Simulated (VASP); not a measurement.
# LaAsRuO with LDA: from relaxation to properties, part 6 of 8

Wanted: the relaxed cell of LaAsRuO and its properties. The start is a computed cell from the Materials Project.

VASP 6.6.1; LDA, no spin polarisation; plane waves and PAW (La, As, Ru_pv, O).

Still holding for the runs below: This run has no spin polarisation, although Ru can carry a moment. The k-mesh is coarse for a metal.

So far. Step 6 (Density of states (LDA)): The finer mesh and the other smearing move the Fermi level by -0.01 eV from the 6×6×3 run, a small shift, which tests the Fermi level alone. Of the states within 0.3 eV of the Fermi level, the largest shares in the PAW spheres are Ru d 45 % and As p 10 %. The rest lies in smaller channels or between the spheres.

## (8) Field gradients at the nuclei (LDA)

Field gradients probe how far the charge around each nucleus departs from cubic symmetry; LASPH keeps the non-spherical terms inside the spheres.

Input file INCAR:

```
SYSTEM = LaAsRuO
PREC = Accurate
ENCUT = 520
EDIFF = 1E-07
NELM = 100
ISMEAR = 0
SIGMA = 0.05
LREAL = .FALSE.
ALGO = Normal
GGA = CA
NBANDS = 44
LASPH = .TRUE.
LORBIT = 11
LWAVE = .FALSE.
LCHARG = .FALSE.
KPAR = 4
LEFG = .TRUE.
```

Input file POSCAR:

```
LaAsRuO
1.0
    4.0805177446      0.0000000000      0.0000000000
    0.0000000000      4.0805177446      0.0000000000
    0.0000000000      0.0000000000      8.7125498429
La As Ru O
2 2 2 2
Direct
    0.0000000000      0.5000000000      0.7903688671
    0.5000000000      0.0000000000      0.2096311329
    0.0000000000      0.5000000000      0.4321408285
    0.5000000000      0.0000000000      0.5678591715
    0.0000000000      0.0000000000      0.0000000000
    0.5000000000      0.5000000000      0.0000000000
    0.0000000000      0.0000000000      0.5000000000
    0.5000000000      0.5000000000      0.5000000000
```

Input file KPOINTS:

```
Automatic mesh
0
Gamma
6 6 3
0 0 0
```

Potentials, in the order of the species: La, As, Ru_pv and O (LDA family, release 64).

On the command line:

```
$ mpirun -np 4 vasp_std
```

The program printed:

```text
[... set-up lines as in an earlier step ...]
 entering main loop
       N       E                     dE             d eps       ncg     rms          rms(c)
[... 13 cycles as in an earlier step ...]
DAV:  14    -0.562109929486E+02   -0.10485E-05   -0.36518E-05  3408   0.337E-02    0.959E-03
DAV:  15    -0.562109930466E+02   -0.97920E-07   -0.22992E-06  3072   0.104E-02    0.294E-03
DAV:  16    -0.562109929762E+02    0.70396E-07   -0.24418E-07  1624   0.357E-03
ion   1
     0.0000000    -0.0000000    -0.0000000    -0.7799081    -0.0000000    -0.0000000
     0.0000602    -0.0000000    -0.0000000    -0.7799081    -0.0000000    -0.0000000
     0.0000829    -0.0000000    -0.0000000    -0.7799080    -0.0000000    -0.0000000
     0.0001141    -0.0000000    -0.0000000    -0.7799080    -0.0000000    -0.0000000
     0.0001572    -0.0000000    -0.0000000    -0.7799079    -0.0000000    -0.0000000

     0.0000000    -0.0000000    -0.0000000     1.7753710     0.0000000    -0.0000000
     0.0000602    -0.0000000    -0.0000000     1.7861280     0.0000000    -0.0000000
     0.0000829    -0.0000000    -0.0000000     1.7920727     0.0000000    -0.0000000
     0.0001141    -0.0000000    -0.0000000     1.8016662     0.0000000    -0.0000000
     0.0001572    -0.0000000    -0.0000000     1.8170859     0.0000000    -0.0000000

ion   2
     0.0000000     0.0000000    -0.0000000    -0.7799081    -0.0000000     0.0000000
     0.0000602     0.0000000    -0.0000000    -0.7799081    -0.0000000     0.0000000
     0.0000829     0.0000000    -0.0000000    -0.7799080    -0.0000000     0.0000000
     0.0001141     0.0000000    -0.0000000    -0.7799080    -0.0000000     0.0000000
     0.0001572     0.0000000    -0.0000000    -0.7799079    -0.0000000     0.0000000

     0.0000000     0.0000000     0.0000000     1.7753710     0.0000000     0.0000000
     0.0000602     0.0000000     0.0000000     1.7861280     0.0000000     0.0000000
     0.0000829     0.0000000     0.0000000     1.7920727     0.0000000     0.0000000
     0.0001141     0.0000000     0.0000000     1.8016662     0.0000000     0.0000000
     0.0001572     0.0000000     0.0000000     1.8170859     0.0000000     0.0000000

ion   3
     0.0000000    -0.0000000    -0.0000000     7.0864397     0.0000000     0.0000000
     0.0000490    -0.0000000    -0.0000000     7.0864397     0.0000000     0.0000000
     0.0000675    -0.0000000    -0.0000000     7.0864397     0.0000000     0.0000000
     0.0000929    -0.0000000    -0.0000000     7.0864397     0.0000000     0.0000000
     0.0001280    -0.0000000    -0.0000000     7.0864397     0.0000000     0.0000000

     0.0000000    -0.0000000    -0.0000000   335.4756158     0.0000000     0.0000000
     0.0000490    -0.0000000    -0.0000000   335.4623077     0.0000000     0.0000000
     0.0000675    -0.0000000    -0.0000000   335.4547822     0.0000000     0.0000000
     0.0000929    -0.0000000    -0.0000000   335.4425465     0.0000000     0.0000000
     0.0001280    -0.0000000    -0.0000000   335.4227508     0.0000000     0.0000000

ion   4
     0.0000000    -0.0000000    -0.0000000     7.0864397     0.0000000    -0.0000000
     0.0000490    -0.0000000    -0.0000000     7.0864397     0.0000000    -0.0000000
     0.0000675    -0.0000000    -0.0000000     7.0864397     0.0000000    -0.0000000
     0.0000929    -0.0000000    -0.0000000     7.0864397     0.0000000    -0.0000000
     0.0001280    -0.0000000    -0.0000000     7.0864397     0.0000000    -0.0000000

     0.0000000    -0.0000000    -0.0000000   335.4756158     0.0000000    -0.0000000
     0.0000490    -0.0000000    -0.0000000   335.4623077     0.0000000    -0.0000000
     0.0000675    -0.0000000    -0.0000000   335.4547822     0.0000000    -0.0000000
     0.0000929    -0.0000000    -0.0000000   335.4425465     0.0000000    -0.0000000
     0.0001280    -0.0000000    -0.0000000   335.4227508     0.0000000    -0.0000000

ion   5
     0.0000000     0.0000000    -0.0000000     6.8799276     0.0000000     0.0000000
     0.0000541     0.0000000    -0.0000000     6.8799275     0.0000000     0.0000000
     0.0000746     0.0000000    -0.0000000     6.8799275     0.0000000     0.0000000
     0.0001027     0.0000000    -0.0000000     6.8799274     0.0000000     0.0000000
     0.0001414     0.0000000    -0.0000000     6.8799273     0.0000000     0.0000000

     0.0000000     0.0000000    -0.0000000   -38.0494496     0.0000000    -0.0000000
     0.0000541     0.0000000    -0.0000000   -38.0328374     0.0000000    -0.0000000
     0.0000746     0.0000000    -0.0000000   -38.0235005     0.0000000    -0.0000000
     0.0001027     0.0000000    -0.0000000   -38.0083396     0.0000000    -0.0000000
     0.0001414     0.0000000    -0.0000000   -37.9838216     0.0000000    -0.0000000

ion   6
     0.0000000     0.0000000    -0.0000000     6.8799276     0.0000000     0.0000000
     0.0000541     0.0000000    -0.0000000     6.8799275     0.0000000     0.0000000
     0.0000746     0.0000000    -0.0000000     6.8799275     0.0000000     0.0000000
     0.0001027     0.0000000    -0.0000000     6.8799274     0.0000000     0.0000000
     0.0001414     0.0000000    -0.0000000     6.8799273     0.0000000     0.0000000

     0.0000000     0.0000000    -0.0000000   -38.0494496     0.0000000     0.0000000
     0.0000541     0.0000000    -0.0000000   -38.0328374     0.0000000     0.0000000
     0.0000746     0.0000000    -0.0000000   -38.0235005     0.0000000     0.0000000
     0.0001027     0.0000000    -0.0000000   -38.0083396     0.0000000     0.0000000
     0.0001414     0.0000000    -0.0000000   -37.9838216     0.0000000     0.0000000

ion   7
     0.0000000     0.0000000    -0.0000000    13.9675583    -0.0000000     0.0000000
     0.0000293     0.0000000    -0.0000000    13.9675582    -0.0000000     0.0000000
     0.0000403     0.0000000    -0.0000000    13.9675581    -0.0000000     0.0000000
     0.0000555     0.0000000    -0.0000000    13.9675579    -0.0000000     0.0000000
     0.0000765     0.0000000    -0.0000000    13.9675576    -0.0000000     0.0000000

     0.0000000     0.0000000    -0.0000000    42.7713357    -0.0000000     0.0000000
     0.0000293     0.0000000    -0.0000000    42.7713250    -0.0000000     0.0000000
     0.0000403     0.0000000    -0.0000000    42.7713178    -0.0000000     0.0000000
     0.0000555     0.0000000    -0.0000000    42.7713055    -0.0000000     0.0000000
     0.0000765     0.0000000    -0.0000000    42.7712848    -0.0000000     0.0000000

ion   8
     0.0000000     0.0000000    -0.0000000    13.9675583    -0.0000000    -0.0000000
     0.0000293     0.0000000    -0.0000000    13.9675582    -0.0000000    -0.0000000
     0.0000403     0.0000000    -0.0000000    13.9675581    -0.0000000    -0.0000000
     0.0000555     0.0000000    -0.0000000    13.9675579    -0.0000000    -0.0000000
     0.0000765     0.0000000    -0.0000000    13.9675576    -0.0000000    -0.0000000

     0.0000000     0.0000000    -0.0000000    42.7713357    -0.0000000    -0.0000000
     0.0000293     0.0000000    -0.0000000    42.7713250    -0.0000000    -0.0000000
     0.0000403     0.0000000    -0.0000000    42.7713178    -0.0000000    -0.0000000
     0.0000555     0.0000000    -0.0000000    42.7713055    -0.0000000    -0.0000000
     0.0000765     0.0000000    -0.0000000    42.7712848    -0.0000000    -0.0000000

   1 F= -.56210993E+02 E0= -.56207876E+02  d E =-.623441E-02
```

Run time: 28 s. Hardware: 4 MPI ranks of Intel Xeon 6975P-C (Granite Rapids), shared host; peak memory 1.1 GiB.

From OUTCAR (step 8):

```text
   NELECT =      72.0000    total number of electrons

 E-fermi :   8.2777

 k-point     1 :       0.0000    0.0000    0.0000
  band No.  band energies     occupation
    ...
     31       6.3083      2.00000
     32       7.2617      2.00000
     33       7.8437      2.00000
     34       7.8576      2.00000
     35       7.8576      2.00000
     36       8.6336      0.00000
     37       9.7307      0.00000
     38      10.0571      0.00000
     39      10.0571      0.00000
     40      10.3051      0.00000
    ...

  Total       -0.0439176     -0.0439176     -0.0529970      0.0000000      0.0000000      0.0000000
  in kB       -0.4850356     -0.4850356     -0.5853098      0.0000000      0.0000000      0.0000000
  external PRESSURE =      -0.5184603 kB  Pullay stress =       0.0000000 kB

 POSITION                                       TOTAL-FORCE (eV/Angst)
 -----------------------------------------------------------------------------------
      0.00000      2.04026      6.88613        -0.000000     -0.000000     -0.006774
      2.04026      0.00000      1.82642        -0.000000      0.000000      0.006774
      0.00000      2.04026      3.76505         0.000000      0.000000     -0.006220
      2.04026      0.00000      4.94750        -0.000000      0.000000      0.006220
      0.00000      0.00000      0.00000        -0.000000      0.000000      0.000000
      2.04026      2.04026      0.00000        -0.000000     -0.000000      0.000000
      0.00000      0.00000      4.35627        -0.000000     -0.000000      0.000000
      2.04026      2.04026      4.35627         0.000000      0.000000      0.000000
 -----------------------------------------------------------------------------------
    total drift:                                0.000000      0.000000      0.000000

  FREE ENERGIE OF THE ION-ELECTRON SYSTEM (eV)
  ---------------------------------------------------
  free  energy   TOTEN  =       -56.2109929762 eV

  energy  without entropy=      -56.2047585668  energy(sigma->0) =      -56.20787577

 Electric field gradients after diagonalization (V/A^2)
 (convention: |V_zz| > |V_xx| > |V_yy|)
----------------------------------------------------------------------
 ion       V_xx      V_yy      V_zz     asymmetry (V_yy - V_xx)/ V_zz
----------------------------------------------------------------------
   1       0.575     0.575    -1.150       0.000
   2       0.575     0.575    -1.150       0.000
   3     210.798   210.798  -421.596       0.000
   4     210.798   210.798  -421.596       0.000
   5     -25.081   -25.081    50.163       0.000
   6     -25.081   -25.081    50.163       0.000
   7      28.042    28.042   -56.083       0.000
   8      28.042    28.042   -56.083       0.000
----------------------------------------------------------------------

[... 9 parts as in an earlier step ...]

[... 8 further parts left out ...]
```

Numbers from this step:

| Property | Result |
| --- | --- |
| irreducible k-points | 20 |
| free energy (TOTEN) | -56.2110 eV |
| Fermi energy | 8.278 eV |
| pressure | -0.05185 GPa |

Electric field gradients, by row:

```csv
atom,Vxx (V/Å²),Vyy (V/Å²),Vzz (V/Å²),asymmetry
La1,0.575,0.575,-1.15,0
La2,0.575,0.575,-1.15,0
As3,210.8,210.8,-421.6,0
As4,210.8,210.8,-421.6,0
Ru5,-25.08,-25.08,50.16,0
Ru6,-25.08,-25.08,50.16,0
O7,28.04,28.04,-56.08,0
O8,28.04,28.04,-56.08,0
```

The largest gradient, -421.60 V/Å², sits on As3 and like sites; times the quadrupole moment of a nucleus that has one, it gives the coupling that NMR and NQR see.

## (9) Volume scan with LDA, volume scale 0.94

An equation of state needs energies on both sides of the minimum, all on one mesh and cutoff.

Changes to INCAR since step 8:

```diff
@@ -3,3 +3,3 @@
 ENCUT = 520
-EDIFF = 1E-07
+EDIFF = 1E-06
 NELM = 100
@@ -16,2 +16,2 @@
 KPAR = 4
-LEFG = .TRUE.
+ISIF = 2
```

Changes to POSCAR since step 8:

```diff
@@ -2,5 +2,5 @@
 1.0
-    4.0805177446      0.0000000000      0.0000000000
-    0.0000000000      4.0805177446      0.0000000000
-    0.0000000000      0.0000000000      8.7125498429
+    3.9972184990      0.0000000000      0.0000000000
+    0.0000000000      3.9972184990      0.0000000000
+    0.0000000000      0.0000000000      8.5346927976
 La As Ru O
```

KPOINTS is that of step 8.

On the command line:

```
$ mpirun -np 4 vasp_std
```

The program printed:

```text
[... set-up lines as in an earlier step ...]
 entering main loop
       N       E                     dE             d eps       ncg     rms          rms(c)
DAV:   1     0.967568792496E+03    0.96757E+03   -0.31045E+04  1904   0.242E+03
DAV:   2     0.150178483017E+03   -0.81739E+03   -0.78815E+03  2024   0.508E+02
DAV:   3    -0.178369760201E+02   -0.16802E+03   -0.16216E+03  2512   0.240E+02
DAV:   4    -0.566595767040E+02   -0.38823E+02   -0.37308E+02  3216   0.808E+01
DAV:   5    -0.613131436414E+02   -0.46536E+01   -0.45917E+01  3296   0.291E+01    0.174E+01
DAV:   6    -0.581827355594E+02    0.31304E+01   -0.88596E+01  2824   0.234E+01    0.150E+01
DAV:   7    -0.568858619198E+02    0.12969E+01   -0.35293E+01  2936   0.297E+01    0.781E+00
DAV:   8    -0.560689905255E+02    0.81687E+00   -0.81006E+00  3232   0.141E+01    0.366E+00
DAV:   9    -0.560375586569E+02    0.31432E-01   -0.77875E-01  2968   0.430E+00    0.113E+00
DAV:  10    -0.560148901090E+02    0.22669E-01   -0.13997E-01  3048   0.233E+00    0.327E-01
DAV:  11    -0.560155771185E+02   -0.68701E-03   -0.25281E-02  3072   0.881E-01    0.255E-01
DAV:  12    -0.560151966563E+02    0.38046E-03   -0.29267E-03  3064   0.340E-01    0.491E-02
DAV:  13    -0.560151790115E+02    0.17645E-04   -0.47834E-04  3240   0.132E-01    0.205E-02
DAV:  14    -0.560151803814E+02   -0.13700E-05   -0.35571E-05  3248   0.346E-02    0.772E-03
DAV:  15    -0.560151803630E+02    0.18403E-07   -0.19291E-06  1528   0.103E-02
   1 F= -.56015180E+02 E0= -.56011927E+02  d E =-.650695E-02
```

The job ended after 23 s (4 MPI ranks; peak memory 1.1 GiB; 71 s of CPU time).

From OUTCAR (step 9):

```text
   ENCUT  =  520.0 eV  38.22 Ry    6.18 a.u.   7.43  7.43 15.87*2*pi/ulx,y,z

   NELECT =      72.0000    total number of electrons

 E-fermi :   9.1099

 k-point     1 :       0.0000    0.0000    0.0000
  band No.  band energies     occupation
    ...
     31       6.9430      2.00000
     32       8.0277      2.00000
     33       8.5848      2.00000
     34       8.5848      2.00000
     35       8.6543      2.00000
     36       9.4299      0.00000
     37      10.5539      0.00000
     38      10.8651      0.00000
     39      10.8651      0.00000
     40      11.3031      0.00000
    ...

  Total        7.1427531      7.1427531      4.7600282      0.0000000      0.0000000      0.0000000
  in kB       83.9213676     83.9213676     55.9263447      0.0000000      0.0000000      0.0000000
  external PRESSURE =      74.5896933 kB  Pullay stress =       0.0000000 kB

 POSITION                                       TOTAL-FORCE (eV/Angst)
 -----------------------------------------------------------------------------------
      0.00000      1.99861      6.74556        -0.000000     -0.000000     -0.243077
      1.99861      0.00000      1.78914         0.000000     -0.000000      0.243077
      0.00000      1.99861      3.68819         0.000000     -0.000000     -0.499692
      1.99861      0.00000      4.84650        -0.000000     -0.000000      0.499692
      0.00000      0.00000      0.00000        -0.000000     -0.000000      0.000000
      1.99861      1.99861      0.00000        -0.000000      0.000000      0.000000
      0.00000      0.00000      4.26735        -0.000000     -0.000000      0.000000
      1.99861      1.99861      4.26735        -0.000000      0.000000      0.000000
 -----------------------------------------------------------------------------------
    total drift:                                0.000000      0.000000      0.000000

  FREE ENERGIE OF THE ION-ELECTRON SYSTEM (eV)
  ---------------------------------------------------
  free  energy   TOTEN  =       -56.0151803630 eV

  energy  without entropy=      -56.0086734136  energy(sigma->0) =      -56.01192689

[... 4 parts as in an earlier step ...]

[... 12 further parts left out ...]
```

The scan keeps the cell's shape and the fractional positions fixed.

This step gave:

```yaml
scf_cycles: 15
free_energy_toten: -56.0152 eV
energy_at_zero_smearing: -56.0119 eV
fermi_energy: 9.110 eV
pressure: 7.459 GPa
```

Force by atom:

```csv
atom,x (eV/Å),y (eV/Å),z (eV/Å),size
La1,0.000,0.000,-0.243,0.243
La2,0.000,0.000,0.243,0.243
As3,0.000,0.000,-0.500,0.500
As4,0.000,0.000,0.500,0.500
Ru5,0.000,0.000,0.000,0.000
Ru6,0.000,0.000,0.000,0.000
O7,0.000,0.000,0.000,0.000
O8,0.000,0.000,0.000,0.000
```

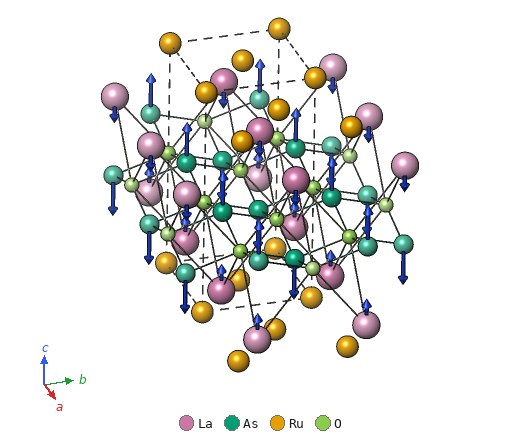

Force as arrows, the longest 0.500 eV/Å. 2×1×1 cells are drawn. Some periodic images of atoms are drawn too.

The pressure here is 7.46 GPa.

(Continued in part 7 of 8.)

[Lines on the potential files, build, host, timing and source positions are cut from VASP's logs without a mark.]

[Logs are printed without paths, hosts, clocks, repeated set-up lines and the standing remarks that a program may print on its own settings, such as how far it seeks lower states.]

[Hosts, paths, dates, database ids (printed as entryN), source tags and the programs' standing remarks are cut or masked in the printed files.]

[A measured line is paired with the nearest computed mode of its activity, which favours agreement.]

[In band tables of VASP the shares of atoms and orbitals are scaled to a sum of 1 inside the atoms' spheres.]
